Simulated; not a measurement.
# Zr2AlN3: from a guess to a relaxed structure, part 2 of 3

The task: take a trial cell of Zr2AlN3 to zero force and stress.

DFT PBE, scalar-relativistic, plane waves, PAW.

## (3) A loose first relaxation

Input file input.yaml:

```yaml
crystal:
  lattice:
    - [2.44323692, 1.41060349, 4.13379465]
    - [-2.44323692, 1.41060349, 4.13379465]
    - [0.0, -2.82120698, 4.13379465]
  atoms:
    - { symbol: Zr, position: [0.87337202, 0.87337202, 0.87337202] }
    - { symbol: Zr, position: [0.12662798, 0.12662798, 0.12662798] }
    - { symbol: Al, position: [0.5, 0.5, 0.5] }
    - { symbol: "N", position: [0.5, 0.0, 0.5] }
    - { symbol: "N", position: [0.5, 0.5, 0.0] }
    - { symbol: "N", position: [0.0, 0.5, 0.5] }
basis:
  ecutwfc: 420
kpoints:
  mp_grid: { grid: [6, 6, 6] }
hamiltonian:
  xc: pbe
scf:
  occupations: { method: gaussian, width: 0.1 }
  lower_state_search: "off"
output:
  forces: true
  stress: true
  eigenvalues: true
relax:
  adjacent_minimum: "off"
  f_tol: 0.04
  max_steps: 70
  cell: { stress_tol: 0.4 }
```

Run with:

```
$ dft run input.yaml --threads 1 --pin off --max-ram 2560MiB --backend cpu --events-out ev --progress --plain --runs-dir out
```

Output:

```text
Warning: RAYON_NUM_THREADS=1 ignored (pool sized by the plan → 1); use --threads N
Engine: dft, x86_64-unknown-linux-gnu
Pseudopotentials: kind: paw
Pseudopotential: Zr, paw, valence charge 12, recommended cutoff 420 eV (normal), Zr.paw
Pseudopotential: Al, paw, valence charge 3, recommended cutoff 420 eV (normal), Al.paw
Pseudopotential: N, paw, valence charge 5, recommended cutoff 420 eV (normal), N.paw
Functional definition: PBE
  parameter kappa = 0.804
  parameter beta = 0.06672455060314922
  exchange = pbe_x(kappa = kappa, mu = beta*pi^2/3)
  correlation = pbe_c(beta = beta)
Crystal: 6 atoms, lattice volume = 85.481 Å³
Basis set: ecut = 420 eV, 1687 PW (Γ), exchange–correlation on 72×72×72 points (8 copies of the dense FFT grid, shifted against one another)
Bands: 27, of which v1, the nominal top of the filled ones, is band 21 counted from 1 (20 counted from 0)
Symmetry: 12 space group operations
Space group: R-3m (ITA 166), of the structure as read, at distance tolerance 4.4e-5 Å
k-points: 32 of 216
Non-local potential: Zr, projectors of the file, l = 0: 3, l = 1: 2, l = 2: 2, l = 3: 2
Non-local potential: Al, projectors of the file, l = 0: 2, l = 1: 2, l = 2: 1
Non-local potential: N, projectors of the file, l = 0: 2, l = 1: 2, l = 2: 1
PAW form: soft (Blöchl's): semilocal exchange-correlation on the pseudo side does not see the compensation charge
PAW one-centre angular grid: Zr, 590 points (default); XC on 64 Gauss nodes
PAW one-centre angular grid: Al, 110 points (default); XC on 64 Gauss nodes
PAW one-centre angular grid: N, 110 points (default); XC on 64 Gauss nodes
Initial density: superposition of atomic densities (neutral atoms: chi_scale 0, normalization atom), corrected by the library's trained network
Initial wavefunctions: pseudopotential atomic-orbital guess
Functional: x = pbe(κ = 0.804, μ = 0.2195149727645171), c = pbe(β = 0.06672455060314922)
SCF iter   1: F=—  HF=-10050.172439 eV  |F-HF|=—  |Δ(HF+E_count)|=         —  Δρ=5.63e-3  dr2=2.61e-2  ethr=1.77e-3  ⟨swp⟩=4.4  Hψ=3592  notcnv=0
preconditioner: auto → Kerker (q_TF=auto, 2.424 Å⁻¹)  [metal: Δε(μ)=0.037 eV  Ē_g=6.493 eV  σ=0.100 eV  W_gap=0.20  n_scr=14 (ndim 8)  ℏωp=20.5 eV  f_vac=0.000  D(μ)=5.26/eV (n_scr^D=58)]
SCF iter   2: F=—  HF=-10050.169504 eV  |F-HF|=—  |Δ(HF+E_count)|=   2.93e-3  Δρ=2.70e-3  dr2=6.35e-3  ethr=6.22e-5  ⟨swp⟩=1.0  Hψ=1120  notcnv=0
SCF iter   3: F=—  HF=-10050.169041 eV  |F-HF|=—  |Δ(HF+E_count)|=   4.63e-4  Δρ=4.29e-4  dr2=2.22e-4  ethr=1.51e-5  ⟨swp⟩=2.8  Hψ=1257  notcnv=0
SCF iter   4: F=—  HF=-10050.169032 eV  |F-HF|=—  |Δ(HF+E_count)|=   9.38e-6  Δρ=1.02e-4  dr2=4.50e-6  ethr=5.29e-7  ⟨swp⟩=2.3  Hψ=1256  notcnv=0
SCF iter   5: F=—  HF=-10050.169030 eV  |F-HF|=—  |Δ(HF+E_count)|=   2.03e-6  Δρ=2.30e-5  dr2=3.90e-7  ethr=1.07e-8  ⟨swp⟩=2.3  Hψ=1416  notcnv=0
SCF iter   6: F=-10050.169030 eV  HF=-10050.169030 eV  |F-HF|=1.78e-9  |Δ(HF+E_count)|=   9.12e-8  Δρ=3.86e-6  dr2=1.04e-8  ethr=2.38e-10  ⟨swp⟩=7.4  Hψ=3683  notcnv=0
SCF 1 converged in 6 iterations: F = -10050.169030 eV  dr2 = 1.04e-8
relax step   1: F+E_penalty+E_count = -10050.16903000 eV  Δ(F+E_penalty+E_count) = +0.000e0 eV  max|allowed force component| = 1.449e-1 eV/Å  Δτ_max = 0.0000 Å  P = -14.912 GPa  Ω = 85.481 Å³  (6 SCF iters, dr2 threshold 1.00e-7 eV, accepted)
Crystal: 6 atoms, lattice volume = 80.221 Å³
Basis set: ecut = 420 eV, 1537 PW (Γ), exchange–correlation on 72×72×72 points (8 copies of the dense FFT grid, shifted against one another)
Initial density: handed on by an earlier stage of this run
Initial wavefunctions: those handed on with the density
iter 1 solved again at ethr=2.80e-4 eV; its pass at ethr=3.10e-3 eV (dr2=1.18e-1 eV) is discarded
SCF iter   1: F=—  HF=-10051.090192 eV  |F-HF|=—  |Δ(HF+E_count)|=         —  Δρ=8.58e-3  dr2=1.19e-1  ethr=2.80e-4  ⟨swp⟩=1.0  Hψ=5020  notcnv=0
preconditioner: auto → Kerker (q_TF=auto, 2.449 Å⁻¹)  [metal: Δε(μ)=0.050 eV  Ē_g=6.773 eV  σ=0.100 eV  W_gap=0.27  n_scr=14 (ndim 8)  ℏωp=21.1 eV  f_vac=0.000  D(μ)=5.18/eV (n_scr^D=58)]
SCF iter   2: F=—  HF=-10051.072248 eV  |F-HF|=—  |Δ(HF+E_count)|=   1.79e-2  Δρ=4.90e-3  dr2=4.07e-2  ethr=2.80e-4  ⟨swp⟩=1.0  Hψ=864  notcnv=0
SCF iter   3: F=—  HF=-10051.062652 eV  |F-HF|=—  |Δ(HF+E_count)|=   9.60e-3  Δρ=5.82e-4  dr2=2.93e-4  ethr=9.69e-5  ⟨swp⟩=2.1  Hψ=1179  notcnv=0
SCF iter   4: F=—  HF=-10051.062578 eV  |F-HF|=—  |Δ(HF+E_count)|=   7.35e-5  Δρ=1.25e-4  dr2=1.28e-5  ethr=6.98e-7  ⟨swp⟩=2.4  Hψ=1497  notcnv=0
SCF iter   5: F=—  HF=-10051.062577 eV  |F-HF|=—  |Δ(HF+E_count)|=   1.62e-6  Δρ=2.97e-5  dr2=6.97e-7  ethr=3.06e-8  ⟨swp⟩=2.1  Hψ=1173  notcnv=0
SCF iter   6: F=-10051.062577 eV  HF=-10051.062577 eV  |F-HF|=9.57e-9  |Δ(HF+E_count)|=   4.50e-9  Δρ=7.46e-6  dr2=4.07e-8  ethr=1.43e-9  ⟨swp⟩=5.2  Hψ=3212  notcnv=0
SCF 2 converged in 6 iterations: F = -10051.062577 eV  dr2 = 4.07e-8
relax step   2: F+E_penalty+E_count = -10051.06257668 eV  Δ(F+E_penalty+E_count) = -8.935e-1 eV  max|allowed force component| = 5.485e-1 eV/Å  Δτ_max = 0.0099 Å  P = -11.061 GPa  Ω = 80.221 Å³  energy of the carried Pulay correction = +1.079e-2 eV  (6 SCF iters, dr2 threshold 6.00e-7 eV, accepted)
Crystal: 6 atoms, lattice volume = 76.101 Å³
Basis set: ecut = 420 eV, 1489 PW (Γ), exchange–correlation on 72×72×72 points (8 copies of the dense FFT grid, shifted against one another)
iter 1 solved again at ethr=2.83e-4 eV; its pass at ethr=3.10e-3 eV (dr2=1.19e-1 eV) is discarded
SCF iter   1: F=—  HF=-10051.991690 eV  |F-HF|=—  |Δ(HF+E_count)|=         —  Δρ=1.09e-2  dr2=1.19e-1  ethr=2.83e-4  ⟨swp⟩=1.0  Hψ=5295  notcnv=0
preconditioner: auto → Kerker (q_TF=auto, 2.471 Å⁻¹)  [metal: Δε(μ)=0.005 eV  Ē_g=7.116 eV  σ=0.100 eV  W_gap=0.03  n_scr=14 (ndim 8)  ℏωp=21.7 eV  f_vac=0.000  D(μ)=5.15/eV (n_scr^D=58)]
SCF iter   2: F=—  HF=-10051.971462 eV  |F-HF|=—  |Δ(HF+E_count)|=   2.02e-2  Δρ=5.61e-3  dr2=3.59e-2  ethr=2.83e-4  ⟨swp⟩=1.0  Hψ=864  notcnv=0
SCF iter   3: F=—  HF=-10051.962425 eV  |F-HF|=—  |Δ(HF+E_count)|=   9.04e-3  Δρ=8.39e-4  dr2=9.99e-4  ethr=8.55e-5  ⟨swp⟩=2.0  Hψ=1166  notcnv=0
SCF iter   4: F=—  HF=-10051.962089 eV  |F-HF|=—  |Δ(HF+E_count)|=   3.36e-4  Δρ=2.12e-4  dr2=3.68e-5  ethr=2.38e-6  ⟨swp⟩=2.0  Hψ=1162  notcnv=0
SCF iter   5: F=—  HF=-10051.962072 eV  |F-HF|=—  |Δ(HF+E_count)|=   1.70e-5  Δρ=4.04e-5  dr2=1.15e-6  ethr=8.77e-8  ⟨swp⟩=2.0  Hψ=1204  notcnv=0
SCF iter   6: F=-10051.962071 eV  HF=-10051.962071 eV  |F-HF|=7.24e-9  |Δ(HF+E_count)|=   1.31e-7  Δρ=6.03e-6  dr2=2.12e-8  ethr=1.43e-9  ⟨swp⟩=5.4  Hψ=3434  notcnv=0
SCF 3 converged in 6 iterations: F = -10051.962071 eV  dr2 = 2.12e-8
relax step   3: F+E_penalty+E_count = -10051.96207149 eV  Δ(F+E_penalty+E_count) = -8.995e-1 eV  max|allowed force component| = 1.630e0 eV/Å  Δτ_max = 0.0306 Å  P = -7.902 GPa  Ω = 76.101 Å³  energy of the carried Pulay correction = +1.972e-2 eV  (6 SCF iters, dr2 threshold 6.00e-7 eV, accepted)
[... from here on, the SCF cycles and remarks between the steps are left out ...]
relax step   4: F+E_penalty+E_count = -10053.07482169 eV  Δ(F+E_penalty+E_count) = -1.113e0 eV  max|allowed force component| = 2.771e0 eV/Å  Δτ_max = 0.0563 Å  P = -4.401 GPa  Ω = 72.504 Å³  energy of the carried Pulay correction = +2.791e-2 eV  (6 SCF iters, dr2 threshold 6.00e-7 eV, accepted)
relax step   5: F+E_penalty+E_count = -10054.58917683 eV  Δ(F+E_penalty+E_count) = -1.514e0 eV  max|allowed force component| = 3.695e0 eV/Å  Δτ_max = 0.0777 Å  P = +0.231 GPa  Ω = 69.314 Å³  energy of the carried Pulay correction = +3.549e-2 eV  (6 SCF iters, dr2 threshold 6.00e-7 eV, accepted)
relax step   6: F+E_penalty+E_count = -10056.38439290 eV  Δ(F+E_penalty+E_count) = -1.795e0 eV  max|allowed force component| = 3.923e0 eV/Å  Δτ_max = 0.0872 Å  P = +7.279 GPa  Ω = 66.478 Å³  energy of the carried Pulay correction = +4.250e-2 eV  (7 SCF iters, dr2 threshold 6.00e-7 eV, accepted)
relax step   7: F+E_penalty+E_count = -10058.02935664 eV  Δ(F+E_penalty+E_count) = -1.645e0 eV  max|allowed force component| = 3.134e0 eV/Å  Δτ_max = 0.0874 Å  P = +18.355 GPa  Ω = 63.989 Å³  energy of the carried Pulay correction = +4.887e-2 eV  (7 SCF iters, dr2 threshold 6.00e-7 eV, accepted)
relax step   8: F+E_penalty+E_count = -10059.59189512 eV  Δ(F+E_penalty+E_count) = -1.563e0 eV  max|allowed force component| = 1.347e0 eV/Å  Δτ_max = 0.1277 Å  P = +16.990 GPa  Ω = 66.819 Å³  energy of the carried Pulay correction = +4.164e-2 eV  (7 SCF iters, dr2 threshold 6.00e-7 eV, accepted)
relax step   9: F+E_penalty+E_count = -10060.21843136 eV  Δ(F+E_penalty+E_count) = -6.265e-1 eV  max|allowed force component| = 8.174e-1 eV/Å  Δτ_max = 0.1205 Å  P = -0.218 GPa  Ω = 74.671 Å³  energy of the carried Pulay correction = +2.293e-2 eV  (6 SCF iters, dr2 threshold 6.00e-7 eV, accepted)
relax step  10: F+E_penalty+E_count = -10060.29746275 eV  Δ(F+E_penalty+E_count) = -7.903e-2 eV  max|allowed force component| = 1.752e-1 eV/Å  Δτ_max = 0.0465 Å  P = -1.377 GPa  Ω = 76.431 Å³  energy of the carried Pulay correction = +1.899e-2 eV  (6 SCF iters, dr2 threshold 6.00e-7 eV, accepted)
relax step  11: F+E_penalty+E_count = -10060.29603125 eV  Δ(F+E_penalty+E_count) = +1.431e-3 eV  max|allowed force component| = 3.606e-1 eV/Å  Δτ_max = 0.0201 Å  P = +1.096 GPa  Ω = 75.844 Å³  energy of the carried Pulay correction = +2.030e-2 eV  (5 SCF iters, dr2 threshold 6.00e-7 eV, rejected (line search))
relax step  12: F+E_penalty+E_count = -10060.30084296 eV  Δ(F+E_penalty+E_count) = -3.380e-3 eV  max|allowed force component| = 9.003e-3 eV/Å  Δτ_max = 0.0039 Å  P = -0.122 GPa  Ω = 76.002 Å³  energy of the carried Pulay correction = +1.995e-2 eV  (7 SCF iters, accepted)
relax step  13: F+E_penalty+E_count = -10060.45756992 eV  Δ(F+E_penalty+E_count) = -1.567e-1 eV  max|allowed force component| = 3.563e-3 eV/Å  Δτ_max = 0.0000 Å  P = +1.884 GPa  Ω = 76.002 Å³  stress off target by 2.98e0 GPa  SCF on the basis re-selected at this cell (its energy is not comparable with the rows above)  (6 SCF iters)
relax step  14: F+E_penalty+E_count = -10060.47209966 eV  Δ(F+E_penalty+E_count) = -1.453e-2 eV  max|allowed force component| = 5.643e-2 eV/Å  Δτ_max = 0.0103 Å  P = +0.374 GPa  Ω = 77.089 Å³  energy of the carried Pulay correction = -2.583e-3 eV  (6 SCF iters, dr2 threshold 6.00e-7 eV, accepted)
relax step  15: F+E_penalty+E_count = -10060.47238887 eV  Δ(F+E_penalty+E_count) = -2.892e-4 eV  max|allowed force component| = 4.415e-4 eV/Å  Δτ_max = 0.0085 Å  P = +0.007 GPa  Ω = 77.511 Å³  energy of the carried Pulay correction = -3.578e-3 eV  (5 SCF iters, dr2 threshold 6.00e-7 eV, accepted)
iter 1 solved again at ethr=5.50e-8 eV; its pass at ethr=3.10e-3 eV (dr2=2.31e-5 eV) is discarded
SCF iter   1: F=—  HF=-10060.476107 eV  |F-HF|=—  |Δ(HF+E_count)|=         —  Δρ=1.19e-4  dr2=1.38e-6  ethr=5.50e-8  ⟨swp⟩=3.0  Hψ=6335  notcnv=0
preconditioner: auto → Kerker (q_TF=auto, 2.463 Å⁻¹)  [metal: Δε(μ)=0.024 eV  Ē_g=8.524 eV  σ=0.100 eV  W_gap=0.13  n_scr=20 (ndim 8)  ℏωp=21.5 eV  f_vac=0.000  D(μ)=2.29/eV (n_scr^D=20)]
SCF iter   2: F=—  HF=-10060.476491 eV  |F-HF|=—  |Δ(HF+E_count)|=   3.84e-4  Δρ=6.17e-5  dr2=3.75e-7  ethr=3.28e-9  ⟨swp⟩=2.0  Hψ=1283  notcnv=0
SCF iter   3: F=—  HF=-10060.476493 eV  |F-HF|=—  |Δ(HF+E_count)|=   1.97e-6  Δρ=1.31e-5  dr2=2.41e-8  ethr=8.94e-10  ⟨swp⟩=2.0  Hψ=1274  notcnv=0
SCF iter   4: F=-10060.476493 eV  HF=-10060.476493 eV  |F-HF|=2.15e-10  |Δ(HF+E_count)|=   7.54e-8  Δρ=1.33e-6  dr2=8.21e-10  ethr=9.14e-12  ⟨swp⟩=4.8  Hψ=3303  notcnv=0
SCF 16 converged in 4 iterations: F = -10060.476493 eV  dr2 = 8.21e-10
relax step  16: F+E_penalty+E_count = -10060.47649343 eV  Δ(F+E_penalty+E_count) = -4.105e-3 eV  max|allowed force component| = 3.047e-4 eV/Å  Δτ_max = 0.0000 Å  P = +0.083 GPa  Ω = 77.511 Å³  stress off target by 1.38e-1 GPa  SCF on the basis re-selected at this cell (its energy is not comparable with the rows above)  (4 SCF iters)
basis re-selected at this cell: Δ(F+E_penalty+E_count) = -4.105e-3 eV, ΔP = +0.076 GPa vs the last step (what re-selecting the basis moved, of the pressure what is left beyond the Pulay correction that the steps carried, after the strain that the cell walked since its last selection, with what the two solves' SCF thresholds leave and, on support functions, any second-order correction that the steps lacked; it is no measure of the basis error at this ecutwfc). This SCF's stress stands 1.38e-1 GPa from its target on what of the cell is left free (relax.cell.stress_tol is 4.00e-1 GPa) and its largest allowed force component is 3.05e-4 eV/Å (relax.f_tol is 4.00e-2 eV/Å): within both
SCF converged after 4 iterations
Free energy (F): -10060.476493 eV
Harris-Foulkes:  -10060.476493 eV  (|F-HF|=2.15e-10)
Internal energy: -10060.465042 eV  (E = F + TS)
E sigma→0 (E₀):  -10060.470768 eV
Entropy (-TS):   -0.011451 eV (-1.909 meV/atom)
Fermi energy:    13.588437 eV
--- Per-component energies (eV) ---
  E_band       = -138.253128
  E_kinetic    = 1088.320657
  E_local      = -1894.892274  (includes V_loc(G=0)·N_el)
  E_nonlocal   = 304.448601
  E_hartree    = 614.067249
  E_xc         = -546.685128
  E_vxc        = -644.593561  (∫ρ·V_xc dr)
  E_paw        = -6755.541147  (= ΣΔE_a)
  E_vpaw       = -219.672187  (= ΣTr[D̂ρ^β])
  E_aug_tail   = 0.000322  (compensation charges beyond the density's cutoff)
  E_ewald      = -2870.183324
  E_smearing   = -0.011451  (= −TS)
  E_closure    = 0.000000  (closes the sum)
  Σ components = -10060.476493   (vs F -10060.476493, Δ=0.00e0)
--- Forces (eV/Å), atoms counted from 1 ---
  atom   1  Zr     0.00000000     0.00000000    -0.00030466
  atom   2  Zr     0.00000000    -0.00000000     0.00030466
  atom   3  Al    -0.00000000     0.00000000     0.00000000
  atom   4  N      0.00000000    -0.00000000     0.00000000
  atom   5  N      0.00000000     0.00000000     0.00000000
  atom   6  N      0.00000000    -0.00000000    -0.00000000
  max |Σ_I F_I| component: 5.78e-19 eV/Å
--- Stress (GPa, compression-positive) ---
        0.138046       0.000000      -0.000000
        0.000000       0.138046      -0.000000
       -0.000000      -0.000000      -0.027153
  P = ⅓ Tr σ = 0.0830 GPa (0.830 kbar)
--- Band table (eV; the first three rows and the last of 32) ---
  k-point 0: bands = ["-35.9599", "-35.8455", "-14.3180", "-14.3180", "-14.3132", "-14.0432", "-14.0432", "-13.8258", "-2.6601", "-0.6732", "-0.6732", "6.4599", "6.4599", "7.0641", "8.3405", "8.3405", "10.7025", "11.0118", "11.0118", "11.4957", "12.0645", "13.1867", "13.1867", "13.6171", "14.3393", "16.4679", "16.4679"]
  k-point 1: bands = ["-35.9553", "-35.8496", "-14.3190", "-14.3081", "-14.3062", "-14.0594", "-14.0503", "-13.8392", "-2.5116", "-0.7674", "-0.7189", "6.5773", "6.6286", "7.0748", "8.3791", "8.4689", "10.0823", "10.4818", "10.6427", "10.9608", "12.5296", "13.4870", "13.9342", "14.1440", "14.9125", "16.5008", "16.5435"]
  k-point 2: bands = ["-35.9446", "-35.8592", "-14.3176", "-14.2924", "-14.2862", "-14.0968", "-14.0667", "-13.8638", "-2.1301", "-1.0452", "-0.8077", "6.8903", "7.0631", "7.1535", "8.4967", "8.6990", "8.9166", "9.7244", "9.9771", "10.5549", "13.3324", "14.0122", "14.5107", "15.0821", "16.1303", "16.3135", "16.3984"]
  k-point 31: bands = ["-35.9026", "-35.8961", "-14.4430", "-14.3337", "-14.3337", "-14.0807", "-14.0807", "-13.7905", "-1.1814", "-1.1814", "-1.1293", "4.0532", "8.3964", "8.4119", "8.4119", "9.1578", "9.1578", "10.4118", "10.4118", "12.2624", "12.3123", "14.1111", "14.1111", "15.4881", "15.4881", "16.3574", "16.4152"]
--- Relaxed structure (14 steps of the walk, 13 accepted, 2 SCFs on fresh bases) ---
  F+E_penalty+E_count = -10060.47649343 eV   max|allowed force component| = 3.047e-4 eV/Å   (the final SCF, on the basis selected at the relaxed cell)
  cell:  # Å, volume = 77.5113 Å³
    - [2.841378402641297, 1.6404705856345418, 2.7715078531988877]
    - [-2.841378402641297, 1.6404705856345418, 2.7715078531988877]
    - [-6.242857424303282e-34, -3.2809411712690832, 2.7715078531988877]
  atoms:
    - { symbol: Zr, position: [0.8212334165139789, 0.8212334165139789, 0.8212334165139787] }
    - { symbol: Zr, position: [0.17876658348602137, 0.17876658348602137, 0.17876658348602137] }
    - { symbol: Al, position: [0.5, 0.5, 0.49999999999999994] }
    - { symbol: N, position: [0.5, 0.0, 0.5] }
    - { symbol: N, position: [0.5, 0.5, 0.0] }
    - { symbol: N, position: [0.0, 0.5, 0.5] }
```

It took 2.4 min on 1 thread of Intel Xeon at 2.50GHz (Skylake/Cascade Lake), shared host; peak memory 0.43 GiB.

Relaxation path:

| step | energy from step 1 (eV/cell) | largest force component (eV/Å) | pressure (GPa) | volume (Å³) |
| --- | --- | --- | --- | --- |
| 1 | 0.0000 | 0.1449 | -14.91 | 85.48 |
| 2 | -0.8935 | 0.5485 | -11.06 | 80.22 |
| 3 | -1.7930 | 1.6300 | -7.90 | 76.10 |
| 4 | -2.9058 | 2.7708 | -4.40 | 72.50 |
| 5 | -4.4201 | 3.6946 | 0.23 | 69.31 |
| 6 | -6.2154 | 3.9225 | 7.28 | 66.48 |
| 7 | -7.8603 | 3.1344 | 18.36 | 63.99 |
| 8 | -9.4229 | 1.3474 | 16.99 | 66.82 |
| 9 | -10.0494 | 0.8174 | -0.22 | 74.67 |
| 10 | -10.1284 | 0.1752 | -1.38 | 76.43 |
| 11 | -10.1270 | 0.3606 | 1.10 | 75.84 |
| 12 | -10.1318 | 0.0090 | -0.12 | 76.00 |
| 13 | -10.2885 | 0.0036 | 1.88 | 76.00 |
| 14 | -10.3031 | 0.0564 | 0.37 | 77.09 |
| 15 | -10.3034 | 0.0004 | 0.01 | 77.51 |
| 16 | -10.3075 | 0.0003 | 0.08 | 77.51 |

Step 1 is the start. Steps 13, 16 each repeat the geometry before them on a plane-wave basis chosen anew, so the energy can jump there without any move. Step 11 was tried and not accepted.

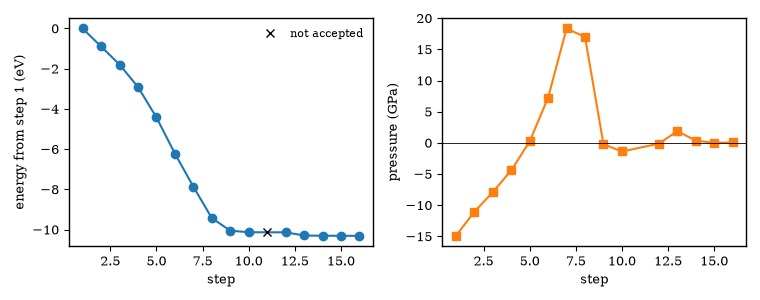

Energy and pressure along the relaxation.

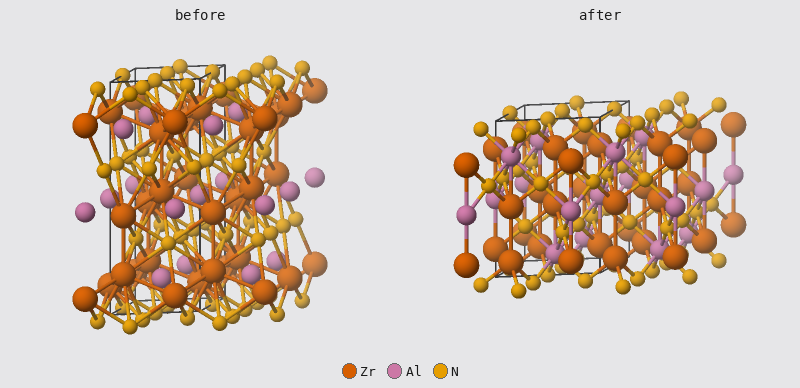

Before and after, at one scale.

Lengths and angles in the start's conventional setting:

|  | before | after | change |
| --- | --- | --- | --- |
| a (Å) | 4.886 | 5.683 | +16.3 % |
| b (Å) | 4.886 | 5.683 | +16.3 % |
| c (Å) | 12.401 | 8.315 | -33.0 % |
| volume (Å³/atom) | 14.25 | 12.92 | -9.3 % |
| shortest distance (Å) | 2.443 | 2.084 | -14.7 % |
| space group (0.01 Å) | R-3m | R-3m | same |

The run keeps the 12 symmetry operations of the start, so it could not have lowered the symmetry.

## (4) Spin check on a coarse mesh

Input file input.yaml:

```yaml
crystal:
  lattice:
    - [2.8413784026, 1.6404705856, 2.7715078532]
    - [-2.8413784026, 1.6404705856, 2.7715078532]
    - [0.0, -3.2809411713, 2.7715078532]
  atoms:
    - { symbol: Zr, position: [0.8212334165, 0.8212334165, 0.8212334165], spin: 1.0 }
    - { symbol: Zr, position: [0.1787665835, 0.1787665835, 0.1787665835], spin: 1.0 }
    - { symbol: Al, position: [0.5, 0.5, 0.5] }
    - { symbol: "N", position: [0.5, 0.0, 0.5] }
    - { symbol: "N", position: [0.5, 0.5, 0.0] }
    - { symbol: "N", position: [0.0, 0.5, 0.5] }
basis:
  ecutwfc: 420
kpoints:
  mp_grid: { grid: [6, 6, 6] }
hamiltonian:
  xc: pbe
scf:
  occupations: { method: gaussian, width: 0.1 }
  lower_state_search: "off"
output:
  forces: true
  stress: true
  eigenvalues: true
  populations: true
magnetization:
  spin_polarized: true
```

Run with:

```
$ dft run input.yaml --threads 1 --pin off --max-ram 2560MiB --backend cpu --events-out ev --progress --plain --runs-dir out
```

Output, cut to the lines that bear on the results:

```text
[...]
SCF converged after 16 iterations
Magnetization: 0.0000 μB (21.0000 up, 21.0000 down)
Absolute magnetization: 0.0000 μB (∫|ρ↑−ρ↓|, with the PAW one-centre terms)
Spin contamination: 0.0000 ħ² per cell (⟨S²⟩ above its minimum at these occupations)
[...]
       -0.000000       0.138022       0.000000
        0.000000       0.000000      -0.027181
  P = ⅓ Tr σ = 0.0830 GPa (0.830 kbar)
--- Band table (eV; the first three rows and the last of 64) ---
[...]
--- Löwdin populations: 6 sites ---
  site symbol       q [e]    m [muB]
     0     Zr     11.2465     0.0000
     1     Zr     11.2465     0.0000
     2     Al      2.1226    -0.0000
     3      N      5.7130     0.0000
     4      N      5.7130     0.0000
     5      N      5.7130     0.0000
  spilling = 0.005841 (of n_electrons = 42.000000)
```

Wall time 31 s (1 thread of Intel Xeon at 2.50GHz (Skylake/Cascade Lake), shared host); peak memory 0.44 GiB.

Site by site:

| atom | Löwdin electrons |
| --- | --- |
| Zr1 | 11.25 |
| Zr2 | 11.25 |
| Al3 | 2.12 |
| N4 | 5.71 |
| N5 | 5.71 |
| N6 | 5.71 |

The Löwdin counts miss 0.25 of the 42 electrons, which the atomic orbitals do not span, so they are no charges.

The same cell is solved with trial moments on Zr. The largest site moment that stays is 0.00 μB and the cell's total 0.00 μB. The workflow keeps spin only above 0.25 μB on a site, so the next run goes without spin.

(Continued in part 3 of 3.)
